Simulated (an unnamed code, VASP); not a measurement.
# CsH: VASP beside the unnamed code, part 2 of 2

Aim: how closely do two programs agree when they are given the same cell, functional and k mesh?  The cell comes out of the VASP series on this material, whose earlier steps may have relaxed, scaled or displaced it; both programs get it as it stands.

VASP 6.6.1 and the unnamed code.

So far. Step 3 (unnamed code: single point, LDA): The run ends at a pressure of -1.94 GPa. Step 5 (VASP: single point, LDA, spin-orbit coupling): The run ends at a pressure of -1.99 GPa.

### Step 6. The unnamed code: single point, LDA, spin-orbit coupling

Level of this step: the unnamed code beside VASP: Kohn-Sham DFT, plane waves, LDA, spin-orbit coupling (unnamed code).

The same cell, functional (in two slightly different forms), mesh and smearing now go to the unnamed code, which takes its cutoff from its data sets.

The cell comes out of the VASP series on this material, whose earlier steps may have relaxed, scaled or displaced it; both programs get it as it stands.

Input file input.yaml:

```yaml
crystal:
  lattice:
    - [3.818409, 0.0, 0.0]
    - [0.0, 3.818409, 0.0]
    - [0.0, 0.0, 3.818409]
  atoms:
    - { symbol: Cs, position: [0.0, 0.0, 0.0] }
    - { symbol: H, position: [0.5, 0.5, 0.5] }
hamiltonian:
  xc: lda
  pseudopotentials: { kind: paw_fr }
magnetization:
  noncollinear: true
  spin_orbit: true
kpoints:
  mp_grid: { grid: [8, 8, 8] }
scf:
  occupations: { method: gaussian, width: 0.02 }
  n_extra_bands: 8
output:
  forces: true
  stress: true
  eigenvalues: true
```

Launch:

```bash
> dft run input.yaml --threads 2 --pin off --max-ram 4608MiB --backend cpu --events-out ev --progress --plain --runs-dir out
```

Numbers of over 12 decimals in the logs are rounded to 6 here.

The log of the run:

```text
[...]
non-collinear run that drives no moment, with spin-orbit: no starting moment large enough to seed its density (crystal.atoms[].spin), no starting occupations that ask for one, no magnetisation constraint and no magnetic field, so the semilocal B_xc is pinned to zero
Crystal: 2 atoms, lattice volume = 55.673 Å³
Basis set: ecut = 420 eV, 1045 PW (Γ)
[...]
k-point 0: bands = [... 6 lower, -3.1471, -3.1471, 2.0993, 2.0993, 7.3170, 7.3170, 7.3170, 7.3170, ... 4 higher]
  k-point 1: bands = [... 6 lower, -3.1221, -3.1221, 2.3519, 2.3519, 7.4104, 7.4104, 7.6264, 7.6264, ... 4 higher]
  k-point 2: bands = [... 6 lower, -3.0605, -3.0605, 2.9354, 2.9354, 7.6623, 7.6623, 7.7428, 7.7428, ... 4 higher]
  k-point 34: bands = [... 6 lower, -4.2217, -4.2217, 4.2097, 4.2097, 6.6859, 6.6859, 6.6859, 6.6859, ... 4 higher]
[key lines of the parts left out:]
SCF converged after 7 iterations
Magnetization: |M| = 0.0000 μB,  M = (+0.0000, +0.0000, +0.0000) μB
Free energy (F): -5525.008797 eV
Fermi energy:    5.361186 eV
P = ⅓ Tr σ = -1.9449 GPa (-19.449 kbar)
```

Wall time 3.3 s (2 threads of Arm Neoverse V2, shared host); peak memory 0.4 GiB.

The run ends at a pressure of -1.94 GPa.

### Step 7. Comparison

What differs besides the data sets and the points named for the pairs above, as far as they apply: spin-orbit coupling enters by fully relativistic files in the unnamed code and inside the spheres in VASP. Total energies have different zeros and are not compared.

Both answers:

| quantity | unnamed code | VASP | difference |
| --- | --- | --- | --- |
| pressure (GPa) | -1.94 | -1.99 | +0.05 |
| gap on the k mesh (eV) | 2.303 | 2.265 | +0.038 |

The unnamed code's pressure holds a Pulay correction of 0.03 GPa; VASP's holds none.

### Step 8. VASP: band structure, LDA

Levels along a path test the potential and the projectors away from the mesh points. The cell compared in this pair holds 56.51 Å³, against 55.67 Å³ for the pair before.

Input file INCAR:

```
SYSTEM = CsH
PREC = Accurate
ENCUT = 400
EDIFF = 1E-06
NELM = 100
ISMEAR = 0
SIGMA = 0.02
LREAL = .FALSE.
ALGO = Normal
GGA = CA
NBANDS = 17
LORBIT = 11
LWAVE = .FALSE.
LCHARG = .FALSE.
KPAR = 4
ISIF = 2
```

Input file POSCAR:

```
CsH
1.0
    3.8375010450      0.0000000000      0.0000000000
    0.0000000000      3.8375010450      0.0000000000
    0.0000000000      0.0000000000      3.8375010450
Cs H
1 1
Direct
    0.0000000000      0.0000000000      0.0000000000
    0.5000000000      0.5000000000      0.5000000000
```

Input file KPOINTS:

```
Automatic mesh
0
Gamma
8 8 8
0 0 0
```

Input file KPOINTS_OPT:

```
Line mode
16
Line-mode
Reciprocal
  0.00000000   0.00000000   0.00000000 GAMMA
  0.00000000   0.50000000   0.00000000 X

  0.00000000   0.50000000   0.00000000 X
  0.50000000   0.50000000   0.00000000 M

  0.50000000   0.50000000   0.00000000 M
  0.00000000   0.00000000   0.00000000 GAMMA

  0.00000000   0.00000000   0.00000000 GAMMA
  0.50000000   0.50000000   0.50000000 R

  0.50000000   0.50000000   0.50000000 R
  0.00000000   0.50000000   0.00000000 X

  0.50000000   0.50000000   0.00000000 M
  0.50000000   0.50000000   0.50000000 R
```

Potentials, in the order of the species: Cs_sv and H (LDA family, release 64).

Launch:

```bash
> mpirun -np 4 vasp_std
```

The log of the run:

```text
[... set-up lines as in an earlier step ...]
 entering main loop
       N       E                     dE             d eps       ncg     rms          rms(c)
DAV:   1     0.322886719607E+02    0.32289E+02   -0.36259E+03  1190   0.413E+02
DAV:   2    -0.346417195467E+01   -0.35753E+02   -0.33944E+02  1609   0.847E+01
DAV:   3    -0.557630092313E+01   -0.21121E+01   -0.21066E+01  1408   0.199E+01
DAV:   4    -0.558627080890E+01   -0.99699E-02   -0.99694E-02  1453   0.157E+00
[...]
DAV:  11    -0.489358412198E+01   -0.18944E-05   -0.96468E-06  1311   0.756E-03    0.547E-03
DAV:  12    -0.489358262121E+01    0.15008E-05   -0.29864E-06  1296   0.444E-03    0.263E-03
DAV:  13    -0.489358266939E+01   -0.48174E-07   -0.23344E-07   702   0.170E-03
   1 F= -.48935827E+01 E0= -.48935827E+01  d E =-.693710E-29
 Start KPOINTS_OPT (optional k-point list driver)
k-point batch [1-35\96]
       N       E                     dE             ncg
DAV:   1    -0.165626701324E+04   -0.85623E+04     1190
DAV:   2    -0.306172213728E+04   -0.14055E+04     1660
DAV:   3    -0.313982729785E+04   -0.78105E+02     1369
DAV:   4    -0.314021425622E+04   -0.38696E+00     1486
DAV:   5    -0.314021554007E+04   -0.12839E-02     1353
DAV:   6    -0.314021554741E+04   -0.73397E-05     1499
DAV:   7    -0.314021554747E+04   -0.61347E-07     1032
[...]
k-point batch [71-96\96]
       N       E                     dE             ncg
DAV:   1     0.180242310262E+04   -0.90963E+04      884
DAV:   2     0.908038309307E+03   -0.89438E+03     1243
DAV:   3     0.862744862119E+03   -0.45293E+02     1079
DAV:   4     0.862530724321E+03   -0.21414E+00     1012
DAV:   5     0.862530016826E+03   -0.70750E-03     1045
DAV:   6     0.862530013089E+03   -0.37367E-05     1023
DAV:   7     0.862530013057E+03   -0.31341E-07      823
```

From OUTCAR (step 8):

```text
  Total       -0.7454401     -0.7454401     -0.7454401      0.0000000      0.0000000     -0.0000000
  in kB      -21.1338095    -21.1338095    -21.1338095      0.0000000      0.0000000     -0.0000000
  external PRESSURE =     -21.1338095 kB  Pullay stress =       0.0000000 kB

 POSITION                                       TOTAL-FORCE (eV/Angst)
 -----------------------------------------------------------------------------------
      0.00000      0.00000      0.00000         0.000000      0.000000      0.000000
      1.91875      1.91875      1.91875         0.000000      0.000000      0.000000
 -----------------------------------------------------------------------------------
    total drift:                               -0.000000      0.000000      0.000000

  FREE ENERGIE OF THE ION-ELECTRON SYSTEM (eV)
  ---------------------------------------------------
  free  energy   TOTEN  =        -4.8935826694 eV

  energy  without entropy=       -4.8935826694  energy(sigma->0) =       -4.89358267

[... 3 further parts left out ...]
[key lines of the parts left out:]
E-fermi :   0.7669
```

The run ends at a pressure of -2.11 GPa.

### Step 9. The unnamed code: band structure, LDA

The same cell, functional (in two slightly different forms), mesh and smearing now go to the unnamed code, which takes its cutoff from its data sets.

The cell comes out of the VASP series on this material, whose earlier steps may have relaxed, scaled or displaced it; both programs get it as it stands.

Input file input.yaml:

```yaml
crystal:
  lattice:
    - [3.837501045, 0.0, 0.0]
    - [0.0, 3.837501045, 0.0]
    - [0.0, 0.0, 3.837501045]
  atoms:
    - { symbol: Cs, position: [0.0, 0.0, 0.0] }
    - { symbol: H, position: [0.5, 0.5, 0.5] }
hamiltonian:
  xc: lda
  pseudopotentials: { kind: paw }
kpoints:
  mp_grid: { grid: [8, 8, 8] }
  band_path:
    path:
      - [0.0, 0.0, 0.0]
      - [0.0, 0.1, 0.0]
      - [0.0, 0.2, 0.0]
      - [0.0, 0.3, 0.0]
      - [0.0, 0.43333, 0.0]
      - [0.0, 0.5, 0.0]
      - [0.1, 0.5, 0.0]
      - [0.2, 0.5, 0.0]
      - [0.33333, 0.5, 0.0]
      - [0.43333, 0.5, 0.0]
      - [0.5, 0.5, 0.0]
      - [0.36667, 0.36667, 0.0]
      - [0.26667, 0.26667, 0.0]
      - [0.16667, 0.16667, 0.0]
      - [0.06667, 0.06667, 0.0]
      - [0.03333, 0.03333, 0.03333]
      - [0.13333, 0.13333, 0.13333]
      - [0.23333, 0.23333, 0.23333]
      - [0.33333, 0.33333, 0.33333]
      - [0.46667, 0.46667, 0.46667]
      - [0.5, 0.5, 0.5]
      - [0.46667, 0.5, 0.46667]
      - [0.36667, 0.5, 0.36667]
      - [0.23333, 0.5, 0.23333]
      - [0.13333, 0.5, 0.13333]
      - [0.03333, 0.5, 0.03333]
      - [0.5, 0.5, 0.03333]
      - [0.5, 0.5, 0.16667]
      - [0.5, 0.5, 0.26667]
      - [0.5, 0.5, 0.36667]
      - [0.5, 0.5, 0.5]
    npoints: 1
scf:
  occupations: { method: gaussian, width: 0.02 }
  n_extra_bands: 7
output:
  forces: true
  stress: true
  eigenvalues: true
  write_density: true
  write_potential: true
  elf: true
  volumetric_format: npy
```

Launch:

```bash
> dft run input.yaml --threads 2 --pin off --max-ram 4608MiB --backend cpu --events-out ev --progress --plain --runs-dir out
```

The log of the run:

```text
[...]
Crystal: 2 atoms, lattice volume = 56.513 Å³
Basis set: ecut = 420 eV, 1141 PW (Γ)
Bands: 12, of which v1, the nominal top of the filled ones, is band 5 counted from 1 (4 counted from 0)
Symmetry: 48 space group operations
[...]
k-points: 35 of 512
[...]
k-point 0: bands = [... 1 lower, -3.8409, -3.8409, -3.8409, 2.0009, 7.2060, 7.2060, 10.9619, 13.3910, ... 3 higher]
  k-point 1: bands = [... 1 lower, -4.1084, -3.8189, -3.8189, 2.2463, 7.2981, 7.5051, 10.5067, 12.1543, ... 3 higher]
  k-point 2: bands = [... 1 lower, -4.6741, -3.7650, -3.7650, 2.8188, 7.5465, 7.5979, 10.6276, 11.0020, ... 3 higher]
  k-point 34: bands = [... 1 lower, -4.8126, -4.8126, -4.8126, 4.1055, 6.5986, 6.5986, 6.5986, 14.7293, ... 3 higher]
[key lines of the parts left out:]
SCF converged after 6 iterations
Free energy (F): -5520.895756 eV
Fermi energy:    5.237968 eV
P = ⅓ Tr σ = -2.0669 GPa (-20.669 kbar)
```

Wall time 1.6 s (2 threads); peak memory 0.29 GiB.

### Step 10. Side by side

Compared:

| quantity | unnamed code | VASP | difference |
| --- | --- | --- | --- |
| pressure (GPa) | -2.07 | -2.11 | +0.05 |
| gap over the path points (eV) | 2.265 | 2.236 | +0.030 |

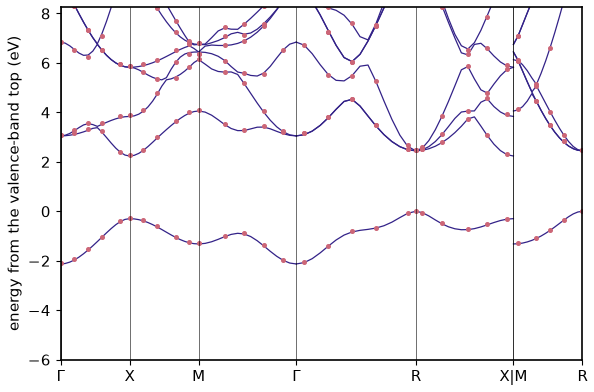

Bands from VASP (lines) and levels from the unnamed code (dots). Dots without a line are higher empty bands that the VASP plot leaves out.

Levels at points of the path, from each program's valence-band top (eV; 4 filled, then empty):

| k (reciprocal lattice) | unnamed code | VASP |
| --- | --- | --- |
| 0.000 0.000 0.000 | -7.95 -7.95 -7.95 -2.10 3.10 3.10 6.86 | -7.97 -7.97 -7.97 -2.13 3.05 3.05 6.84 |
| 0.000 0.100 0.000 | -8.12 -7.93 -7.93 -1.94 3.16 3.31 6.53 | -8.15 -7.96 -7.96 -1.97 3.11 3.26 6.54 |
| 0.000 0.200 0.000 | -8.54 -7.89 -7.89 -1.54 3.33 3.59 6.25 | -8.57 -7.92 -7.92 -1.56 3.28 3.54 6.32 |
| 0.000 0.300 0.000 | -9.00 -7.85 -7.85 -1.02 3.23 3.56 6.54 | -9.03 -7.87 -7.87 -1.05 3.20 3.52 6.51 |
| 0.000 0.433 0.000 | -9.40 -7.80 -7.80 -0.40 2.42 3.84 5.95 | -9.43 -7.83 -7.83 -0.41 2.39 3.79 5.90 |
| 0.000 0.500 0.000 | -9.45 -7.79 -7.79 -0.28 2.27 3.89 5.88 | -9.49 -7.82 -7.82 -0.30 2.24 3.84 5.83 |
| 0.100 0.500 0.000 | -9.43 -7.94 -7.78 -0.37 2.50 4.10 5.63 | -9.46 -7.97 -7.81 -0.39 2.47 4.05 5.62 |
| 0.200 0.500 0.000 | -9.35 -8.31 -7.74 -0.61 2.99 4.77 5.34 | -9.38 -8.34 -7.77 -0.63 2.96 4.74 5.35 |
| 0.333 0.500 0.000 | -9.23 -8.85 -7.69 -1.02 3.65 5.41 6.03 | -9.26 -8.88 -7.71 -1.05 3.62 5.43 6.02 |
| 0.433 0.500 0.000 | -9.16 -9.09 -7.66 -1.24 4.01 5.83 6.36 | -9.19 -9.12 -7.69 -1.27 3.97 5.84 6.42 |

Among the levels compared (up to four filled and three empty ones at each point), filled levels agree within 37 meV and empty ones within 86 meV. The unnamed code's pressure holds a Pulay correction of 0.03 GPa; VASP's holds none.

### Step 11. What moves the difference

An all-electron run, which needs no data sets, serves as referee.

| run | difference in gap over the path points (eV) |
| --- | --- |
| as above | 0.030 |
| unnamed code's all-electron LAPW method | 0.029 |

The further unnamed-code run took 3.7 s on 2 threads of Arm Neoverse V2, shared host.

### Step 12. Summary of results

```yaml
difference_in_gap_on_the_k_mesh_single_point_lda: 0.031 eV
difference_in_gap_on_the_k_mesh_single_point_lda_spin_orbit_coupling: 0.038 eV
difference_in_gap_over_the_path_points_band_structure_lda: 0.030 eV
```

In words: The difference in gap on the k mesh is 0.038 eV (single point, LDA, spin-orbit coupling), within the 0.08 eV picked in this series as the mark of a large difference. For band structure, LDA: no further run halves the difference in gap over the path points; only the unnamed code's side was varied. The all-electron run, which needs no data set, lies 0.029 eV from VASP and 1.0e-4 eV from the unnamed code's PAW result, so it sides with the unnamed code. 2 further runs on this material are not shown. How closely two codes agree says nothing of how well the functional describes the real material.

[Lines on the potential files, build, host, timing and source positions are cut from VASP's logs without a mark.]

[Logs are printed without paths, hosts, clocks, repeated set-up lines and the standing remarks that a program may print on its own settings, such as how far it seeks lower states.]

[Hosts, paths, dates, database ids (printed as entryN), source tags and the programs' standing remarks are cut or masked in the printed files.]
